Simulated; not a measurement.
Run report: CH10BNSi2, molecular dynamics (part 1 of 2)

- system: CH10BNSi2, SMILES CBN([SiH3])[SiH3]
- method: RKS r2SCAN-d3bj/def2-SVP

The geometry comes from this level: PBE0-D4/def2-TZVP. Figures and captions count atoms from 1; the log counts them from 0 in places.

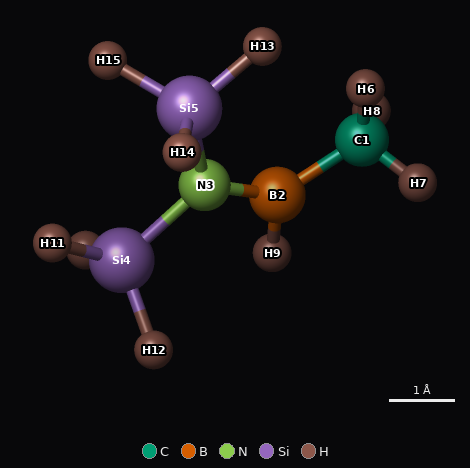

Figure 1. The input geometry (ball-and-stick view, seen at a tilt; atoms are numbered from 1 in the order of the input).

The input:
```yaml
crystal:
  periodic: [false, false, false]
  atoms:
    - {symbol: C, position_ang: [0.513120, 1.629107, -1.488819]}
    - {symbol: B, position_ang: [-0.320237, 0.400460, -0.999823]}
    - {symbol: N, position_ang: [-0.151506, -0.315045, 0.214947]}
    - {symbol: Si, position_ang: [-1.262562, -1.658401, 0.414877]}
    - {symbol: Si, position_ang: [1.005739, -0.009061, 1.488232]}
    - {symbol: H, position_ang: [1.312529, 1.964603, -0.827709]}
    - {symbol: H, position_ang: [0.948968, 1.400146, -2.468303]}
    - {symbol: H, position_ang: [-0.161677, 2.474103, -1.669167]}
    - {symbol: H, position_ang: [-1.206832, 0.000145, -1.720253]}
    - {symbol: H, position_ang: [-2.666914, -1.182935, 0.470257]}
    - {symbol: H, position_ang: [-0.924292, -2.325282, 1.702213]}
    - {symbol: H, position_ang: [-1.114483, -2.636500, -0.690348]}
    - {symbol: H, position_ang: [1.791350, 1.213643, 1.204382]}
    - {symbol: H, position_ang: [1.929150, -1.166067, 1.621705]}
    - {symbol: H, position_ang: [0.285847, 0.160384, 2.777208]}
basis:
  gaussian: {orbitals: def2-SVP}
hamiltonian: {xc: {name: r2SCAN}, dispersion: d3bj}
md: {timestep: 1 fs, n_steps: 20, ensemble: nvt_langevin, temperature: 500, initial_velocities: maxwell_boltzmann, friction: 0.01, seed: 421}
```

Command:
```bash
dft run in.yaml --threads 2 --pin off --events-out ev --progress --plain --max-ram 32768MiB --backend cpu
```

Output:
```
Warning: the engine holds no damping parameters fitted to this dispersion correction and functional, so the run takes those fitted to r2scan beside the three-body term, which d3bj leaves out (hamiltonian.dispersion, under Limitations)
Functional definition: r2SCAN
  name "r2SCAN"
  cite "Furness, Kaplan, Ning, Perdew & Sun, J. Phys. Chem. Lett. 11, 8208 (2020) doi:10.1021/acs.jpclett.0c02405"
  cite "Furness, Kaplan, Ning, Perdew & Sun, J. Phys. Chem. Lett. 11, 9248 (2020) doi:10.1021/acs.jpclett.0c03077"
  parent r2scan
  parameter k0 = 0.174
  parameter k1 = 0.065
  parameter a1 = 4.9479
  exchange = r2scan_x(k0 = k0, k1 = k1, a1 = a1)
  correlation = r2scan_c
1456 factors; their error is unknown
mean field evaluation 1: about -19102.7787 eV, gradient 6.5e1 eV
mean field evaluation 2: about -19086.2269 eV, gradient 1.0e2 eV
mean field evaluation 4: about -19112.3769 eV, gradient 6.6e0 eV
mean field evaluation 8: about -19112.3990 eV, gradient 2.0e-1 eV
mean field evaluation 16: about -19112.3991 eV, gradient 9.2e-6 eV
mean field -19112.39906086 eV, -702.3677106373 hartree, gradient 9.2e-6 eV, S^2 0.000000; 0 other end points of the search recorded, 0 dependent functions left out
the calculation of the forces begins
reference -19112.39907334 eV, -702.3677110959 hartree; 28, 28 occupied and 100, 100 virtual orbitals, 1456 factors
md step     0: t =     0.00 fs  T =   466.7 K  F+E_penalty+E_count = -19112.50700692 eV  E_kin = 0.904820 eV  (27 SCF iters)
these checks for a lower state are left out or cut short: starts, cluster_reference, orbital_swaps, neighbouring_geometries, increment
1456 factors; their error is unknown
mean field -19112.35703121 eV, -702.3661660760 hartree, gradient 2.0e-5 eV, S^2 0.000000; 0 other end points of the search recorded, 0 dependent functions left out
[... from here on the field's lines of each further geometry are left out, up to the last ...]
md step     1: t =     1.00 fs  T =   450.0 K  F+E_penalty+E_count = -19112.46495597 eV  E_kin = 0.872411 eV  (29 SCF iters, 3 dispersion substeps)
md step     2: t =     2.00 fs  T =   421.9 K  F+E_penalty+E_count = -19112.36285399 eV  E_kin = 0.818041 eV  (30 SCF iters, 3 dispersion substeps)
md step     3: t =     3.00 fs  T =   379.5 K  F+E_penalty+E_count = -19112.25333675 eV  E_kin = 0.735893 eV  (29 SCF iters, 3 dispersion substeps)
md step     4: t =     4.00 fs  T =   337.9 K  F+E_penalty+E_count = -19112.18723847 eV  E_kin = 0.655066 eV  (30 SCF iters, 3 dispersion substeps)
md step     5: t =     5.00 fs  T =   322.2 K  F+E_penalty+E_count = -19112.16594184 eV  E_kin = 0.624761 eV  (30 SCF iters, 3 dispersion substeps)
md step     6: t =     6.00 fs  T =   313.3 K  F+E_penalty+E_count = -19112.15766022 eV  E_kin = 0.607549 eV  (29 SCF iters, 3 dispersion substeps)
md step     7: t =     7.00 fs  T =   303.6 K  F+E_penalty+E_count = -19112.13154885 eV  E_kin = 0.588659 eV  (30 SCF iters, 3 dispersion substeps)
md step     8: t =     8.00 fs  T =   264.4 K  F+E_penalty+E_count = -19112.08313779 eV  E_kin = 0.512674 eV  (30 SCF iters, 3 dispersion substeps)
md step     9: t =     9.00 fs  T =   252.5 K  F+E_penalty+E_count = -19112.03058601 eV  E_kin = 0.489654 eV  (30 SCF iters, 3 dispersion substeps)
md step    10: t =    10.00 fs  T =   234.6 K  F+E_penalty+E_count = -19111.99213443 eV  E_kin = 0.454941 eV  (30 SCF iters, 3 dispersion substeps)
md step    11: t =    11.00 fs  T =   249.5 K  F+E_penalty+E_count = -19111.97939119 eV  E_kin = 0.483811 eV  (30 SCF iters, 3 dispersion substeps)
md step    12: t =    12.00 fs  T =   263.8 K  F+E_penalty+E_count = -19112.01890158 eV  E_kin = 0.511575 eV  (30 SCF iters, 3 dispersion substeps)
md step    13: t =    13.00 fs  T =   309.0 K  F+E_penalty+E_count = -19112.10863519 eV  E_kin = 0.599064 eV  (29 SCF iters, 3 dispersion substeps)
md step    14: t =    14.00 fs  T =   374.6 K  F+E_penalty+E_count = -19112.20390616 eV  E_kin = 0.726284 eV  (30 SCF iters, 3 dispersion substeps)
md step    15: t =    15.00 fs  T =   426.6 K  F+E_penalty+E_count = -19112.24907966 eV  E_kin = 0.827090 eV  (30 SCF iters, 3 dispersion substeps)
md step    16: t =    16.00 fs  T =   427.9 K  F+E_penalty+E_count = -19112.21237567 eV  E_kin = 0.829669 eV  (29 SCF iters, 3 dispersion substeps)
md step    17: t =    17.00 fs  T =   409.8 K  F+E_penalty+E_count = -19112.11740449 eV  E_kin = 0.794606 eV  (30 SCF iters, 3 dispersion substeps)
md step    18: t =    18.00 fs  T =   354.4 K  F+E_penalty+E_count = -19112.01041186 eV  E_kin = 0.687178 eV  (29 SCF iters, 3 dispersion substeps)
md step    19: t =    19.00 fs  T =   319.3 K  F+E_penalty+E_count = -19111.95380147 eV  E_kin = 0.619142 eV  (30 SCF iters, 3 dispersion substeps)
the calculation of the forces begins
reference -19111.85353412 eV, -702.3476628992 hartree; 28, 28 occupied and 100, 100 virtual orbitals, 1456 factors
1456 factors; their error is unknown
mean field evaluation 192: about -19111.8535 eV, gradient 2.3e-5 eV
mean field -19111.85352152 eV, -702.3476624362 hartree, gradient 1.5e-5 eV, S^2 0.000000; 1 other end points of the search recorded, 0 dependent functions left out
the calculation of the forces begins
reference -19111.85353412 eV, -702.3476628992 hartree; 28, 28 occupied and 100, 100 virtual orbitals, 1456 factors
md step    20: t =    20.00 fs  T =   279.6 K  F+E_penalty+E_count = -19111.95905479 eV  E_kin = 0.542051 eV  (28 SCF iters, 3 dispersion substeps)
```

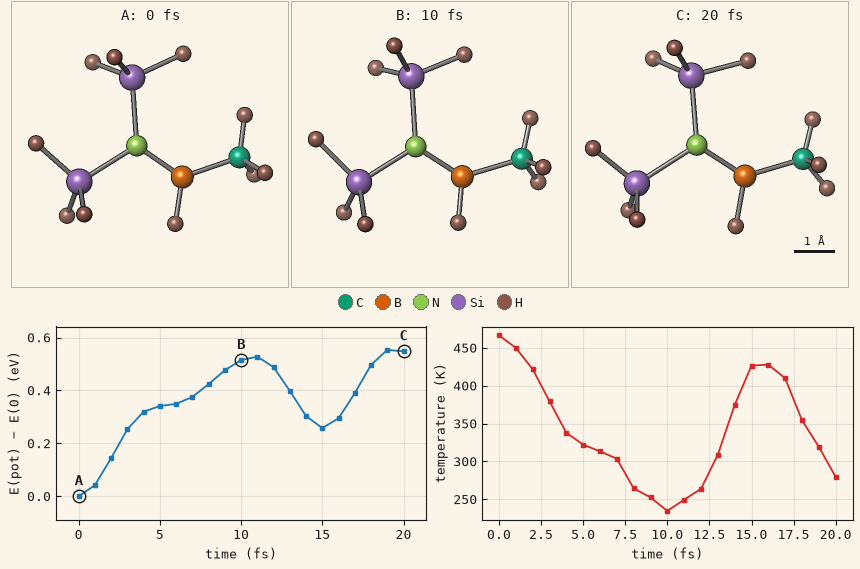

Figure 2. Frames of the molecular dynamics (ball-and-stick, seen at a tilt) above the curves, on which the letters mark them. The trajectory kept here has 21 frames over 20 fs. The temperature starts at 467 K, ranges from 235 to 467 K and averages 332 K over the second half. The potential energy ends 0.548 eV above its first value. After an unweighted best fit of the last frame on the first, the root-mean-square displacement is 0.24 Å, and H8 has moved furthest (0.48 Å).

```
Total energy: -19111.95906739 eV, -702.3515411755 hartree
Atom 0 at     0.362407     1.756230    -1.569164 Å, force     0.521789    -1.454749    -0.479089 eV/Å
Atom 1 at    -0.337710     0.451795    -1.017492 Å, force    -1.399933    -0.910117     0.801769 eV/Å
Atom 2 at    -0.057167    -0.395660     0.176663 Å, force    -0.641701     0.312169    -0.491763 eV/Å
Atom 3 at    -1.255815    -1.745035     0.462621 Å, force     2.134553     0.302051    -0.652566 eV/Å
Atom 4 at     1.048506     0.054950     1.510322 Å, force    -0.497011     1.031187    -0.564440 eV/Å
Atom 5 at     0.984924     2.387961    -0.933164 Å, force     0.151793     0.014438     0.121270 eV/Å
Atom 6 at     1.013609     1.245267    -2.334566 Å, force     0.247508     0.259493     0.428498 eV/Å
Atom 7 at    -0.234444     2.345864    -2.258827 Å, force    -0.682310     0.373371     0.127778 eV/Å
Atom 8 at    -1.365826     0.030436    -1.692876 Å, force     1.222931     0.313911     0.575685 eV/Å
Atom 9 at    -2.534451    -1.176469     0.623925 Å, force    -1.633659     0.577159     0.242965 eV/Å
Atom 10 at    -0.846423    -2.513060     1.650974 Å, force     0.149648     0.053806     0.525998 eV/Å
Atom 11 at    -1.245571    -2.766662    -0.599375 Å, force    -0.030188    -0.027076    -0.447485 eV/Å
Atom 12 at     1.736665     1.267758     0.917980 Å, force    -0.148499    -0.157341     0.598778 eV/Å
Atom 13 at     2.096696    -0.918699     1.782536 Å, force     0.364133    -0.666571     0.063767 eV/Å
Atom 14 at     0.340322     0.302096     2.863606 Å, force     0.240945    -0.021731    -0.851168 eV/Å
Dipole moment:     0.052595     0.032128     0.035005 e Å
```

Trajectory as extended XYZ (Å, eV, eV/Å), 21 frames, from step=0 to step=20:
```
15
Properties=species:S:1:pos:R:3:forces:R:3 step=0 time_fs=0.0 energy=-19112.50701 temperature=466.7
C     0.5131    1.6291   -1.4888   -0.0622  -0.1382   0.0993
B    -0.3202    0.4005   -0.9998    0.0884   0.1813  -0.1216
N    -0.1515   -0.3150    0.2149    0.0197   0.1010  -0.1019
Si   -1.2626   -1.6584    0.4149   -0.2702  -0.3042   0.0115
Si    1.0057   -0.0091    1.4882    0.2831   0.1142   0.2617
H     1.3125    1.9646   -0.8277    0.2249   0.1048   0.1695
H     0.9490    1.4001   -2.4683    0.0968  -0.0559  -0.2592
H    -0.1617    2.4741   -1.6692   -0.1790   0.2109  -0.0613
H    -1.2068    0.0001   -1.7203   -0.2010  -0.0865  -0.1682
H    -2.6669   -1.1829    0.4703   -0.1322   0.0290   0.0113
H    -0.9243   -2.3253    1.7022    0.0194  -0.0623   0.1028
H    -1.1145   -2.6365   -0.6903    0.0045  -0.1001  -0.0890
H     1.7913    1.2136    1.2044    0.0698   0.0980  -0.0107
H     1.9291   -1.1661    1.6217    0.0914  -0.1056   0.0277
H     0.2858    0.1604    2.7772   -0.0536   0.0137   0.1280
15
Properties=species:S:1:pos:R:3:forces:R:3 step=1 time_fs=1.0 energy=-19112.46496 temperature=450.0
C     0.5059    1.6334   -1.4964   -0.2533   0.0604  -0.1331
B    -0.3269    0.4060   -0.9908    0.0583  -0.0087  -0.4861
N    -0.1517   -0.3256    0.2108    0.3160   0.3282   0.0536
Si   -1.2592   -1.6621    0.4165    0.1876  -0.3500  -0.1026
Si    1.0095   -0.0078    1.4891   -0.1675   0.5332   0.2591
H     1.2947    1.9956   -0.8421    0.2809   0.1285   0.3339
H     0.9802    1.3918   -2.4657   -0.1804   0.0182  -0.0321
H    -0.1896    2.4762   -1.6849    0.1172  -0.1036  -0.1114
H    -1.2070   -0.0147   -1.7283   -0.0607   0.0558   0.0097
H    -2.6272   -1.1979    0.4851   -0.8611   0.2903   0.0634
H    -0.9144   -2.3012    1.7014    0.0945  -0.2583   0.2683
H    -1.1434   -2.6131   -0.7042    0.0731  -0.2749  -0.1587
H     1.8021    1.2128    1.1930   -0.0168   0.0646   0.0138
H     1.9400   -1.1281    1.6371    0.3020  -0.4759   0.0707
H     0.2584    0.1726    2.7741    0.1101  -0.0079  -0.0484
15
Properties=species:S:1:pos:R:3:forces:R:3 step=2 time_fs=2.0 energy=-19112.36285 temperature=421.9
C     0.4980    1.6379   -1.5043   -0.2549   0.2617  -0.2708
B    -0.3325    0.4115   -0.9829    0.0063  -0.2019  -0.8521
N    -0.1516   -0.3351    0.2069    0.5804   0.5334   0.1591
Si   -1.2554   -1.6659    0.4184    0.6066  -0.4196  -0.2391
Si    1.0129   -0.0070    1.4901   -0.5166   0.9067   0.2739
H     1.2774    2.0266   -0.8514    0.2294   0.1024   0.3760
H     1.0103    1.3844   -2.4639   -0.4595   0.0977   0.2152
H    -0.2141    2.4793   -1.7020    0.3633  -0.3669  -0.1542
H    -1.2049   -0.0277   -1.7424    0.0845   0.1895   0.2216
H    -2.5934   -1.2096    0.5032   -1.5371   0.5347   0.1255
H    -0.9036   -2.2741    1.7041    0.1677  -0.4468   0.4079
H    -1.1751   -2.5917   -0.7199    0.1357  -0.4042  -0.1821
H     1.8115    1.2146    1.1815   -0.1126  -0.0052   0.0400
H     1.9552   -1.0964    1.6555    0.4329  -0.7340   0.1052
H     0.2332    0.1906    2.7722    0.2740  -0.0476  -0.2262
15
Properties=species:S:1:pos:R:3:forces:R:3 step=3 time_fs=3.0 energy=-19112.25334 temperature=379.5
C     0.4893    1.6428   -1.5120   -0.1441   0.4760  -0.1802
B    -0.3389    0.4168   -0.9759    0.0093  -0.3747  -1.1671
N    -0.1515   -0.3441    0.2034    0.8157   0.7268   0.2329
Si   -1.2518   -1.6694    0.4202    0.7765  -0.4967  -0.2844
Si    1.0162   -0.0060    1.4918   -0.7359   1.1376   0.2526
H     1.2605    2.0596   -0.8568    0.0742   0.0125   0.3183
H     1.0383    1.3778   -2.4567   -0.6778   0.1524   0.3361
H    -0.2361    2.4819   -1.7191    0.5453  -0.5579  -0.2062
H    -1.1996   -0.0395   -1.7596    0.1856   0.2998   0.4211
H    -2.5735   -1.2155    0.5234   -1.9116   0.6767   0.1771
H    -0.8949   -2.2515    1.7131    0.2099  -0.5618   0.4242
H    -1.2070   -2.5740   -0.7350    0.1862  -0.4817  -0.1634
H     1.8200    1.2161    1.1705   -0.1948  -0.0678   0.0608
H     1.9748   -1.0716    1.6746    0.4508  -0.8484   0.1260
H     0.2101    0.2117    2.7675    0.4108  -0.0930  -0.3477
15
Properties=species:S:1:pos:R:3:forces:R:3 step=4 time_fs=4.0 energy=-19112.18724 temperature=337.9
C     0.4809    1.6480   -1.5198   -0.0193   0.6723   0.0540
B    -0.3451    0.4221   -0.9692    0.0620  -0.5067  -1.4168
N    -0.1518   -0.3529    0.2001    1.0462   0.9160   0.2989
Si   -1.2486   -1.6726    0.4217    0.5107  -0.5167  -0.1981
Si    1.0194   -0.0044    1.4944   -0.8227   1.1865   0.1590
H     1.2451    2.0939   -0.8615   -0.1168  -0.1139   0.2009
H     1.0576    1.3724   -2.4483   -0.8013   0.1737   0.3560
H    -0.2557    2.4815   -1.7381    0.6615  -0.6718  -0.2460
H    -1.1923   -0.0472   -1.7746    0.2297   0.3756   0.5736
H    -2.5731   -1.2137    0.5435   -1.7832   0.6399   0.1867
H    -0.8883   -2.2348    1.7285    0.2081  -0.5950   0.2992
H    -1.2356   -2.5604   -0.7498    0.2209  -0.5069  -0.0990
H     1.8262    1.2164    1.1607   -0.2481  -0.0933   0.0702
H     1.9995   -1.0522    1.6931    0.3542  -0.8286   0.1298
H     0.1887    0.2331    2.7559    0.4981  -0.1310  -0.3684
15
Properties=species:S:1:pos:R:3:forces:R:3 step=5 time_fs=5.0 energy=-19112.16594 temperature=322.2
C     0.4728    1.6541   -1.5272    0.1387   0.7701   0.3259
B    -0.3508    0.4268   -0.9636    0.1467  -0.5809  -1.5731
N    -0.1521   -0.3610    0.1976    1.2464   1.0882   0.3229
Si   -1.2455   -1.6760    0.4231   -0.0880  -0.4618   0.0604
Si    1.0224   -0.0022    1.4973   -0.7828   1.0579   0.0608
H     1.2319    2.1280   -0.8670   -0.3051  -0.2581   0.0519
H     1.0660    1.3666   -2.4423   -0.8420   0.1774   0.3462
H    -0.2695    2.4779   -1.7611    0.6701  -0.6766  -0.2716
H    -1.1849   -0.0497   -1.7865    0.2302   0.4105   0.6752
H    -2.5893   -1.2053    0.5650   -1.2474   0.4530   0.1426
H    -0.8828   -2.2222    1.7517    0.1618  -0.5567   0.0295
H    -1.2604   -2.5497   -0.7632    0.2434  -0.5051  -0.0144
H     1.8269    1.2173    1.1531   -0.2641  -0.0844   0.0661
H     2.0277   -1.0389    1.7132    0.1504  -0.6801   0.1015
H     0.1705    0.2506    2.7406    0.5418  -0.1535  -0.3240
15
Properties=species:S:1:pos:R:3:forces:R:3 step=6 time_fs=6.0 energy=-19112.15766 temperature=313.3
C     0.4650    1.6612   -1.5341    0.3180   0.7145   0.7058
B    -0.3563    0.4302   -0.9599    0.2793  -0.5864  -1.6212
N    -0.1515   -0.3681    0.1959    1.3865   1.2206   0.2903
Si   -1.2424   -1.6793    0.4243   -0.8448  -0.3802   0.3868
Si    1.0250    0.0003    1.4999   -0.6326   0.8352  -0.0309
H     1.2182    2.1602   -0.8694   -0.4701  -0.4116  -0.1213
H     1.0657    1.3589   -2.4352   -0.7784   0.1662   0.2644
H    -0.2761    2.4705   -1.7850    0.5332  -0.5349  -0.3216
H    -1.1770   -0.0498   -1.7937    0.1822   0.4056   0.7101
H    -2.6186   -1.1915    0.5878   -0.4886   0.1790   0.0515
H    -0.8772   -2.2130    1.7797    0.0891  -0.4796  -0.3146
H    -1.2821   -2.5457   -0.7759    0.2586  -0.4452   0.1225
H     1.8242    1.2192    1.1468   -0.2597  -0.0643   0.0561
H     2.0574   -1.0303    1.7356   -0.1129  -0.4627   0.0451
H     0.1560    0.2634    2.7224    0.5400  -0.1563  -0.2230
```

Run time: the run behind this (15 atoms in its input) needed 89 s of wall time on 2 threads of AMD EPYC 7R13. The host was shared, so the time is rough. The program was a development build.
